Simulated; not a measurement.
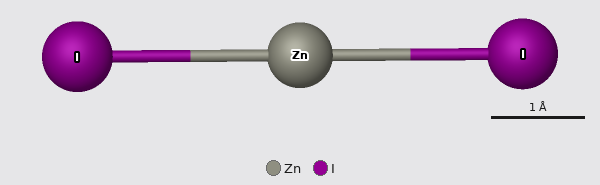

Fig. 1: The input geometry (ball-and-stick view, seen at a tilt). Sticks mark near contacts.

Single-point calculation, with input and output: ZnI2 (charge −1)

- system: ZnI2, charge −1, multiplicity 2
- method: UKS LC-wPBE with omega 0.2 1/bohr/def2-TZVP

The geometry comes from this level: PBE0-D4/def2-TZVP.

## The input
```yaml
crystal:
  periodic: [false, false, false]
  atoms:
    - {symbol: Zn, position_ang: [-0.000032, -0.000069, -0.000000]}
    - {symbol: I, position_ang: [2.219552, -0.951771, 0.048017]}
    - {symbol: I, position_ang: [-2.219520, 0.951840, -0.048017]}
basis:
  gaussian: {orbitals: def2-TZVP, initial_orbitals: start.molden}
total_charge: -1
magnetization: {spin_polarized: true, initial_magnetization: 1}
hamiltonian: {xc: {name: LC-wPBE, parameters: {omega: 0.2/bohr}}}
scf: {omitted_lower_state_checks: [starts]}
output: {orbitals: {seedname: orbitals}}
```

Hardware: 4 threads of Arm Neoverse N1, 23 GiB of memory available, shared host.

Launch command:
```bash
dft run in.yaml --threads 4 --pin off --events-out ev --progress --plain --max-ram 3916MiB
```

## What the program printed
```
Functional definition: LC-wPBE
  name "LC-wPBE"
  cite "Vydrov & Scuseria, J. Chem. Phys. 125, 234109 (2006) doi:10.1063/1.2409292"
  cite "Heyd & Scuseria, J. Chem. Phys. 120, 7274 (2004) doi:10.1063/1.1668634"
  cite "Ernzerhof & Perdew, J. Chem. Phys. 109, 3313 (1998) doi:10.1063/1.476928"
  cite "Perdew, Burke & Ernzerhof, Phys. Rev. Lett. 77, 3865 (1996) doi:10.1103/PhysRevLett.77.3865"
  parent pbe
  parameter omega = 0.4/bohr
  exchange = pbe_x_sr(omega) + exact_x_lr(omega)
  correlation = pbe_c
  with omega = 0.2/bohr from the input
these checks for a lower state are left out or cut short: starts
1194 factors; their error is unknown
122 factors; integrals over basis functions are off by at most 1.8e-4 eV
mean field evaluation 1: about -64618.6501 eV, gradient 1.1e1 eV
mean field evaluation 2: about -64618.8252 eV, gradient 2.6e-1 eV
mean field evaluation 4: about -64618.8061 eV, gradient 5.1e-2 eV
mean field evaluation 8: about -64618.8061 eV, gradient 1.1e-5 eV
mean field -64618.80613115 eV, -2374.6973251197 hartree, gradient 1.1e-5 eV, S^2 0.753963; 0 other end points of the search recorded, 0 dependent functions left out
reference -64618.80613117 eV, -2374.6973251204 hartree; 41, 40 occupied and 107, 108 virtual orbitals, 1194 factors
Total energy: -64618.80613117 eV, -2374.6973251204 hartree
Checks for a lower state left out: starts
```

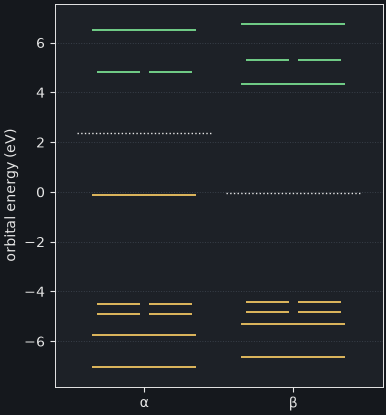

Fig. 2: Orbital energies near the frontier for α and β spins; the dotted line parts filled from empty levels, and levels within 0.02 eV of each other stand side by side. α: highest filled −0.14 eV, lowest empty 4.84 eV, 4.98 eV apart; β: highest filled −4.44 eV, lowest empty 4.33 eV, 8.77 eV apart.

## Results in brief

| quantity | value |
| --- | --- |
| outcome | converged |
| total energy | −64618.8061 eV |
| ⟨S²⟩ | 0.754 |
| SCF solution under orbital rotations | stable |
| HOMO (either spin) | −0.14 eV |
| LUMO (either spin) | 4.33 eV |
| wall time | 4.7 s (CPU time 17 s) |
| peak memory | 0.35 GiB |
